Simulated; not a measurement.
# Charge states of Sb_O in SrO

Sb on an O site (Sb_O) in SrO (Fm3̄m), in a supercell of 54 atoms, by r²SCAN. Formation energies are given with chemical potentials of the pure elements. For O that is the O-rich limit. Other conditions shift all charge states alike, by an amount that depends on the compounds of Sb too. The solid line is the lowest formation energy, dotted lines continue each charge state, and the slope is the charge.

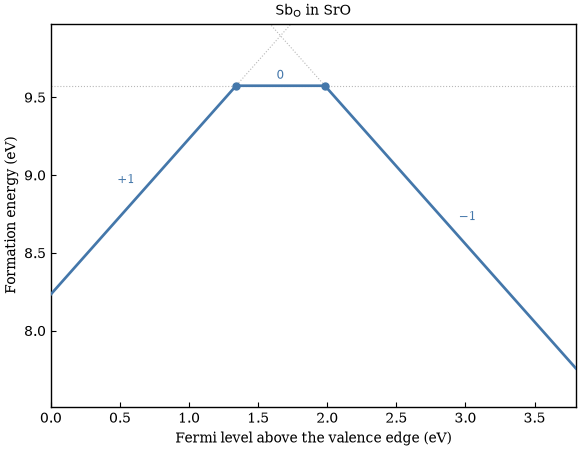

As the Fermi level rises through the gap, the lowest state goes +1 → 0 → −1. The transition levels are ε(+1/0) = 1.34 eV and ε(0/−1) = 1.98 eV above the valence edge.

Charge states from +1 to −1 were run. The corrections for finite cell size reach 0.48 eV. The gap is 3.80 eV in r²SCAN, as a rule still less than the measured one. The chemical potential of Sb is that of the pure element; where a compound with the host's elements holds it more firmly, the true limit is lower, which raises all these energies alike and leaves the levels alone.

Unless a measurement is named, the values are calculated.

Measured cost of this study's runs, whether or not they are used above, all on 4 threads of Arm Neoverse V2, shared host:

| run | level | formula | atoms | charge | k-mesh | cutoff | runs | wall time |
| --- | --- | --- | --- | --- | --- | --- | --- | --- |
| relaxation of atoms | r2SCAN | Sr27SbO26 | 54 | -1 | 1×1×1 | 500 eV | 1 | 2.1 min |
| relaxation of atoms | r2SCAN, spin-polarised | Sr27SbO26 | 54 | 0 | 1×1×1 | 500 eV | 1 | 7.7 min |
| relaxation of atoms | r2SCAN | Sr27SbO26 | 54 | +1 | 1×1×1 | 500 eV | 1 | 2.9 min |
| relaxation of atoms | r2SCAN, spin-polarised | Sr27SbO26 | 54 | +1 | 1×1×1 | 500 eV | 1 | 5.8 min |
| SCF | r2SCAN | SrO | 54 | 0 | 1×1×1 | 500 eV | 1 | 18 s |
| SCF and bands | r2SCAN | SrO | 2 | 0 | 9×9×9 | 500 eV | 2 | 1.3 s each |
| SCF, from a saved state | r2SCAN | Sr27SbO26 | 54 | -1 | 2×2×2 | 500 eV | 1 | 2.2 min |
| SCF, from a saved state | r2SCAN, spin-polarised | Sr27SbO26 | 54 | 0 | 2×2×2 | 500 eV | 3 | 11 to 12 min each |
| SCF and fields at the nuclei, from a saved state | r2SCAN, spin-polarised | Sr27SbO26 | 54 | 0 | 2×2×2 | 500 eV | 1 | 8.3 min |
| SCF, from a saved state | r2SCAN | Sr27SbO26 | 54 | +1 | 2×2×2 | 500 eV | 1 | 2.4 min |
| SCF and fields at the nuclei, from a saved state | r2SCAN, spin-polarised | Sr27SbO26 | 54 | +1 | 2×2×2 | 500 eV | 1 | 6.7 min |
| SCF | r2SCAN | SrO | 54 | 0 | 2×2×2 | 500 eV | 1 | 31 s |
| place-levels (post-processing) | r2SCAN | Sr27SbO26 | 54 | 0 | – | – | 1 | 0.44 s |

Each time is that of one step. Some steps read the files of earlier runs, which need not all be listed here.
